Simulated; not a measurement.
Geometry relaxation, with input and output: CH₆Si

CH₆Si, computed with RKS PBE0-D4/def2-TZVP.

Figures and captions count atoms from 1; the log counts them from 0 in places.

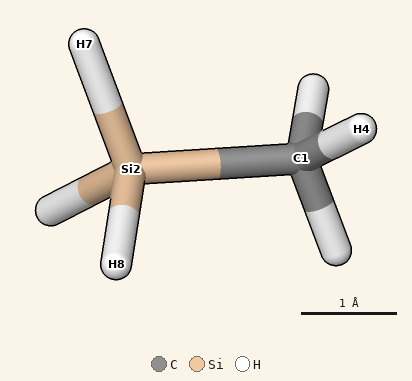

Fig. 1: The starting structure (stick view, seen at a tilt; atoms are numbered from 1 in the order of the input). Bond lengths as drawn: C–H 1.09 Å, C–Si 1.87 Å and H–Si 1.49 Å.

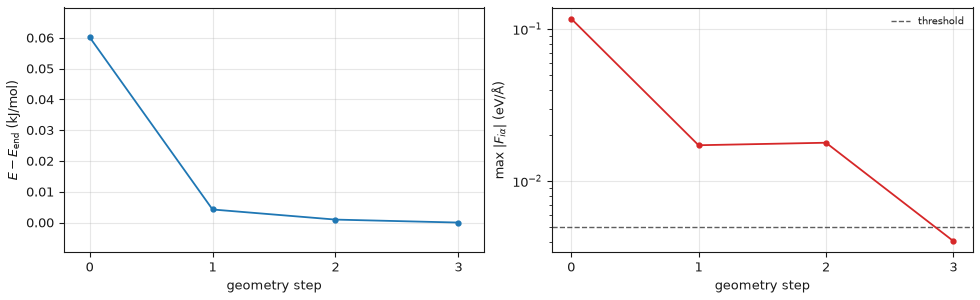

Fig. 2: Progress of the relaxation, step by step (the first geometry is step 0 here and step 1 in the log). The energy falls by 0.06 kJ/mol in 3 geometry steps. Largest force component: 0.12 eV/Å at the start, 0.004 eV/Å at the end. The largest moves after the best rigid fit, 0.007 Å, are those of Si2, H6 and H8. By element the largest moves are H 0.007 Å, Si 0.007 Å, C 0.003 Å. (Atoms are counted from 1 in the order of the input.)

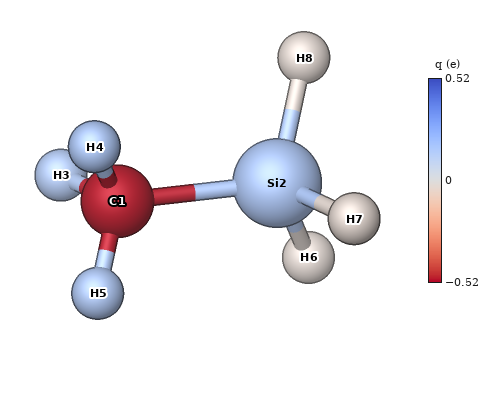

Fig. 3: Mulliken charges, as the colour of each atom (ball-and-stick view, seen at a tilt; atoms are numbered from 1 in the order of the input; Mulliken charges depend strongly on the basis). By element: C −0.50, Si +0.16 and H −0.03 to +0.14 e.

The input that produced these results follows, with the program's output.

The input:
```yaml
crystal:
  periodic: [false, false, false]
  atoms:
    - {symbol: C, position_ang: [0.446901, 0.141159, 2.152269]}
    - {symbol: Si, position_ang: [-0.091629, -0.073117, 0.372438]}
    - {symbol: H, position_ang: [1.425211, 0.623703, 2.208792]}
    - {symbol: H, position_ang: [0.516560, -0.825750, 2.655784]}
    - {symbol: H, position_ang: [-0.267333, 0.757947, 2.702474]}
    - {symbol: H, position_ang: [-0.174173, 1.251379, -0.302335]}
    - {symbol: H, position_ang: [-1.422674, -0.728765, 0.300289]}
    - {symbol: H, position_ang: [0.894231, -0.908560, -0.366428]}
basis:
  gaussian: {orbitals: def2-TZVP}
hamiltonian: {xc: pbe0, dispersion: d4}
relax: {f_tol: 0.005, max_steps: 200}
```

Launch command:
```bash
dft run in.yaml --threads 4 --pin off --events-out ev --progress --plain --max-ram 9574MiB
```

Output:
```
Functional definition: PBE0
  name "PBE0"
  cite "Adamo & Barone, J. Chem. Phys. 110, 6158 (1999) doi:10.1063/1.478522"
  cite "Perdew, Burke & Ernzerhof, Phys. Rev. Lett. 77, 3865 (1996) doi:10.1103/PhysRevLett.77.3865"
  parent pbe
  parameter a = 0.25
  parameter kappa = 0.804
  parameter beta = 0.06672455060314922
  exchange = (1 - a)*pbe_x(kappa = kappa, mu = beta*pi^2/3) + a*exact_x
  correlation = pbe_c(beta = beta)
712 factors; their error is unknown
mean field evaluation 1: about -9003.4943 eV, gradient 4.6e1 eV
mean field evaluation 2: about -9001.6745 eV, gradient 5.0e1 eV
mean field evaluation 4: about -9008.3025 eV, gradient 5.5e-1 eV
mean field evaluation 8: about -9008.3305 eV, gradient 1.3e-2 eV
mean field -9008.33048520 eV, -331.0500392655 hartree, gradient 3.8e-5 eV, S^2 0.000000; 0 other end points of the search recorded, 0 dependent functions left out
the calculation of the forces begins
reference -9008.33051391 eV, -331.0500403206 hartree; 13, 13 occupied and 91, 91 virtual orbitals, 712 factors
relax step   1: F+E_penalty+E_count = -9008.41480915 eV  Δ(F+E_penalty+E_count) = +0.000e0 eV  max|allowed force component| = 1.172e-1 eV/Å  Δτ_max = 0.0000 Å  (22 SCF iters, accepted)
these checks for a lower state are left out or cut short: starts, cluster_reference, orbital_swaps, neighbouring_geometries, increment
712 factors; their error is unknown
mean field evaluation 16: about -9008.3310 eV, gradient 2.1e-1 eV
mean field -9008.33109975 eV, -331.0500618496 hartree, gradient 2.3e-5 eV, S^2 0.000000; 0 other end points of the search recorded, 0 dependent functions left out
the calculation of the forces begins
reference -9008.33112842 eV, -331.0500629033 hartree; 13, 13 occupied and 91, 91 virtual orbitals, 712 factors
relax step   2: F+E_penalty+E_count = -9008.41538918 eV  Δ(F+E_penalty+E_count) = -5.800e-4 eV  max|allowed force component| = 1.722e-2 eV/Å  Δτ_max = 0.0083 Å  (26 SCF iters, accepted)
these checks for a lower state are left out or cut short: starts, cluster_reference, orbital_swaps, neighbouring_geometries, increment
712 factors; their error is unknown
mean field -9008.33111452 eV, -331.0500623923 hartree, gradient 1.4e-5 eV, S^2 0.000000; 0 other end points of the search recorded, 0 dependent functions left out
the calculation of the forces begins
reference -9008.33114318 eV, -331.0500634459 hartree; 13, 13 occupied and 91, 91 virtual orbitals, 712 factors
relax step   3: F+E_penalty+E_count = -9008.41542288 eV  Δ(F+E_penalty+E_count) = -3.371e-5 eV  max|allowed force component| = 1.789e-2 eV/Å  Δτ_max = 0.0018 Å  (19 SCF iters, accepted)
these checks for a lower state are left out or cut short: starts, cluster_reference, orbital_swaps, neighbouring_geometries, increment
712 factors; their error is unknown
mean field -9008.33113059 eV, -331.0500629830 hartree, gradient 7.6e-5 eV, S^2 0.000000; 0 other end points of the search recorded, 0 dependent functions left out
the calculation of the forces begins
reference -9008.33115926 eV, -331.0500640367 hartree; 13, 13 occupied and 91, 91 virtual orbitals, 712 factors
relax step   4: F+E_penalty+E_count = -9008.41543313 eV  Δ(F+E_penalty+E_count) = -1.025e-5 eV  max|allowed force component| = 4.030e-3 eV/Å  Δτ_max = 0.0007 Å  (17 SCF iters, accepted)
712 factors; their error is unknown
mean field evaluation 32: about -9008.3311 eV, gradient 7.6e-5 eV
mean field -9008.33113059 eV, -331.0500629830 hartree, gradient 7.6e-5 eV, S^2 0.000000; 1 other end points of the search recorded, 0 dependent functions left out
the calculation of the forces begins
reference -9008.33115926 eV, -331.0500640367 hartree; 13, 13 occupied and 91, 91 virtual orbitals, 712 factors
Total energy: -9008.41546180 eV, -331.0531620979 hartree
Atom 0 at     0.447246     0.141214     2.155017 Å, force     0.001115     0.000423     0.004030 eV/Å
Atom 1 at    -0.086079    -0.070097     0.374569 Å, force     0.000389     0.000337    -0.002410 eV/Å
Atom 2 at     1.425533     0.623592     2.212091 Å, force    -0.000584    -0.000290    -0.000303 eV/Å
Atom 3 at     0.516186    -0.826359     2.657051 Å, force    -0.000281     0.000316    -0.001267 eV/Å
Atom 4 at    -0.267798     0.758071     2.703821 Å, force     0.000078    -0.000324    -0.001249 eV/Å
Atom 5 at    -0.178762     1.249519    -0.307040 Å, force    -0.000044    -0.000290     0.000308 eV/Å
Atom 6 at    -1.419050    -0.727214     0.298537 Å, force    -0.000480    -0.000273     0.000577 eV/Å
Atom 7 at     0.889817    -0.910730    -0.370764 Å, force    -0.000193     0.000102     0.000314 eV/Å
Dipole moment:     0.049379     0.019554     0.165060 e Å
```

Trajectory as extended XYZ (Å, eV, eV/Å), 4 frames, from step=1 to step=4:
```
8
Properties=species:S:1:pos:R:3:forces:R:3 step=1 energy=-9008.41481
C     0.4469    0.1412    2.1523   -0.0256  -0.0152   0.0144
Si   -0.0916   -0.0731    0.3724    0.1172   0.0636   0.0486
H     1.4252    0.6237    2.2088   -0.0046  -0.0018  -0.0148
H     0.5166   -0.8257    2.6558    0.0011   0.0016  -0.0010
H    -0.2673    0.7579    2.7025    0.0016   0.0000  -0.0020
H    -0.1742    1.2514   -0.3023   -0.0262  -0.0208  -0.0140
H    -1.4227   -0.7288    0.3003   -0.0327  -0.0171  -0.0170
H     0.8942   -0.9086   -0.3664   -0.0308  -0.0103  -0.0141
8
Properties=species:S:1:pos:R:3:forces:R:3 step=2 energy=-9008.41539
C     0.4470    0.1410    2.1559    0.0011   0.0010  -0.0074
Si   -0.0856   -0.0698    0.3742    0.0056   0.0027   0.0070
H     1.4252    0.6235    2.2118    0.0018   0.0009   0.0038
H     0.5165   -0.8262    2.6586   -0.0008   0.0014  -0.0076
H    -0.2676    0.7580    2.7053    0.0006  -0.0008  -0.0070
H    -0.1799    1.2496   -0.3081    0.0062  -0.0027   0.0050
H    -1.4176   -0.7265    0.2973   -0.0172  -0.0083   0.0018
H     0.8890   -0.9117   -0.3717    0.0028   0.0058   0.0043
8
Properties=species:S:1:pos:R:3:forces:R:3 step=3 energy=-9008.41542
C     0.4470    0.1411    2.1548    0.0066   0.0029   0.0166
Si   -0.0857   -0.0699    0.3750   -0.0042  -0.0015  -0.0179
H     1.4254    0.6235    2.2117   -0.0008  -0.0004   0.0018
H     0.5161   -0.8264    2.6570   -0.0002   0.0015  -0.0024
H    -0.2679    0.7580    2.7037    0.0011  -0.0009  -0.0022
H    -0.1790    1.2497   -0.3070    0.0020  -0.0021   0.0019
H    -1.4185   -0.7269    0.2988   -0.0044  -0.0021   0.0004
H     0.8897   -0.9110   -0.3707   -0.0001   0.0026   0.0018
8
Properties=species:S:1:pos:R:3:forces:R:3 step=4 energy=-9008.41543
C     0.4472    0.1412    2.1550    0.0011   0.0004   0.0040
Si   -0.0861   -0.0701    0.3746    0.0004   0.0003  -0.0024
H     1.4255    0.6236    2.2121   -0.0006  -0.0003  -0.0003
H     0.5162   -0.8264    2.6571   -0.0003   0.0003  -0.0013
H    -0.2678    0.7581    2.7038    0.0001  -0.0003  -0.0012
H    -0.1788    1.2495   -0.3070    0.0000  -0.0003   0.0003
H    -1.4190   -0.7272    0.2985   -0.0005  -0.0003   0.0006
H     0.8898   -0.9107   -0.3708   -0.0002   0.0001   0.0003
```

Summary:

```tsv
quantity	value
outcome	converged
total energy	−9008.4155 eV
mean-field energy	−9008.3312 eV
dispersion energy	−0.0843 eV
SCF solution under orbital rotations	stable
largest force (length of the vector) at the end	0.004 eV/Å
dipole moment	0.83 D
hardware	4 threads of INTEL XEON PLATINUM @ 2.10GHz, 23 GiB of memory available, shared host
wall time	2.1 s (CPU time 6.9 s)
peak memory	0.5 GiB
```

Hardware: 4 threads of Intel Xeon Platinum 8581C. The machine was shared, and the program was a development build.
